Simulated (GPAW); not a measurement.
Consider Ba2ZnN2 (I4/mmm).

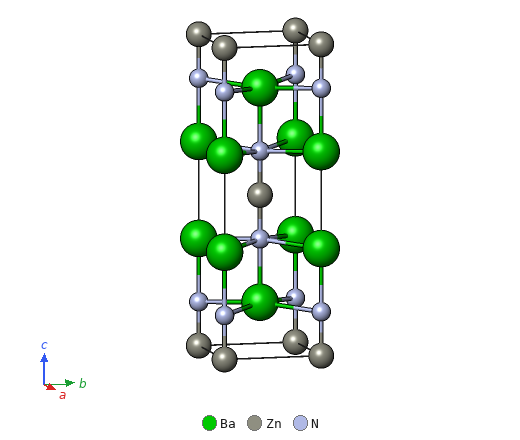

The structure (barium green, zinc grey, nitrogen light blue). Some periodic images of atoms are drawn too.

```cif
data_structure
_symmetry_space_group_name_H-M 'P 1'
_symmetry_Int_Tables_number 1
_cell_length_a 7.1574
_cell_length_b 7.1574
_cell_length_c 7.1574
_cell_angle_alpha 146.278
_cell_angle_beta 146.278
_cell_angle_gamma 48.434
_cell_volume 112.53
loop_
_atom_site_label
_atom_site_type_symbol
_atom_site_fract_x
_atom_site_fract_y
_atom_site_fract_z
_atom_site_occupancy
Ba1 Ba 0.65570 0.65570 0.00000 1
Ba2 Ba 0.34430 0.34430 0.00000 1
Zn3 Zn 0.00000 0.00000 0.00000 1
N4 N 0.85890 0.85890 0.00000 1
N5 N 0.14110 0.14110 0.00000 1
```

Absorber: atom 3, with 2 N at 1.84 Å (linear, site symmetry 4/mmm). Method: GPAW, LDA, full core hole (charged cell), 20-atom cell with 7.2 Å between holes, 3×3×3 k points, dipole transitions, Gaussian full width 1.67 eV up to 4 eV, rising linearly to 3.5 eV at 25 eV.

Question: What does the Zn K edge look like?

Main maxima up to 30 eV above the zero (height): 0.8 eV (0.87), 5.8 eV (1.48) and 14.2 eV (1.56). A K edge sees empty p states on the absorber. The total-energy difference plus the lowest empty eigenvalue puts the zero at 9671.87 eV. One term is added: -30.82 eV, since the hole is spin-paired here and a spin-polarised one costs that much less in the free atom (computed apart). The photon energy is then 9641.05 eV. The tabulated edge of the element is 9659 eV. The functional and the charged cell's background leave an error in such absolute values: in the free atom LDA prices this hole 19.1 eV below PBE (computed apart), and PBE is itself good to a few eV.

The Zn K spectrum (energy from the lowest empty level; intensity scaled to a mean of 1 over the first 20 eV; polarised curves are means over the symmetry-equivalent atoms):

| E (eV) | isotropic | ε ⊥ c | ε ∥ c |
| --- | --- | --- | --- |
| -2.0 | 0.00 | 0.00 | 0.00 |
| -0.5 | 0.28 | 0.42 | 0.00 |
| 1.0 | 0.85 | 1.26 | 0.03 |
| 2.5 | 0.48 | 0.68 | 0.07 |
| 4.0 | 0.65 | 0.93 | 0.09 |
| 5.5 | 1.39 | 2.02 | 0.14 |
| 7.0 | 1.07 | 1.47 | 0.28 |
| 8.5 | 0.75 | 1.01 | 0.22 |
| 10.0 | 0.58 | 0.78 | 0.19 |
| 11.5 | 0.79 | 0.77 | 0.83 |
| 13.0 | 1.30 | 0.87 | 2.15 |
| 14.5 | 1.55 | 1.04 | 2.56 |
| 16.0 | 1.26 | 0.93 | 1.92 |
| 17.5 | 1.19 | 0.88 | 1.82 |
| 19.0 | 1.19 | 0.86 | 1.86 |
| 20.5 | 1.14 | 0.95 | 1.54 |
| 22.0 | 1.03 | 0.96 | 1.17 |
| 23.5 | 0.90 | 0.81 | 1.07 |
| 25.0 | 0.75 | 0.65 | 0.96 |
| 26.5 | 0.67 | 0.63 | 0.75 |
| 28.0 | 0.72 | 0.74 | 0.70 |
| 29.5 | 0.88 | 0.91 | 0.83 |
| 31.0 | 0.99 | 1.00 | 0.97 |

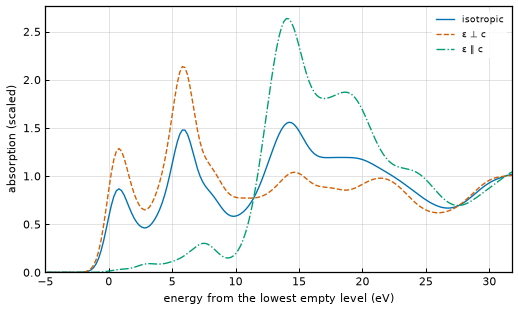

The Zn K edge.

The script folds with a Gaussian, whereas the core hole's own line is a Lorentzian, so the onset is too steep and the first peak too high. The mesh is coarse (0.32 Å⁻¹ between points), so small maxima may be mesh ripples. The structure is a published determination, not relaxed.

Wall times of the underlying runs (GPAW, LDA, Ba2ZnN2, cutoff 500 eV), all on 4 MPI ranks of Arm Neoverse V2, shared host:

| run | atoms | k-mesh | spectrum's k-mesh | empty bands | core hole | wall time |
| --- | --- | --- | --- | --- | --- | --- |
| SCF | 5 | 8×8×8 | – | – | – | 65 s |
| core-level spectrum | 20 | 3×3×3 | 3×3×3 | 270 | FCH | 9.8 min |

[Banner, clock and machine lines of the logs are left out without a mark of their own.]

[Logs are printed without paths, hosts, clocks, repeated set-up lines and the standing remarks that a program may print on its own settings, such as how far it seeks lower states.]

[Hosts, paths, dates, database ids (printed as entryN), source tags and the programs' standing remarks are cut or masked in the printed files.]

[Lists of maxima count a maximum above −3 eV only where it reaches 4 % of the highest in the window and stands out from its surroundings by 2 % of it (1.5 % where it reaches 55 %); shoulders and weaker maxima are passed over, and of the rest the first, up to two pre-edge ones and the few strongest are named.]
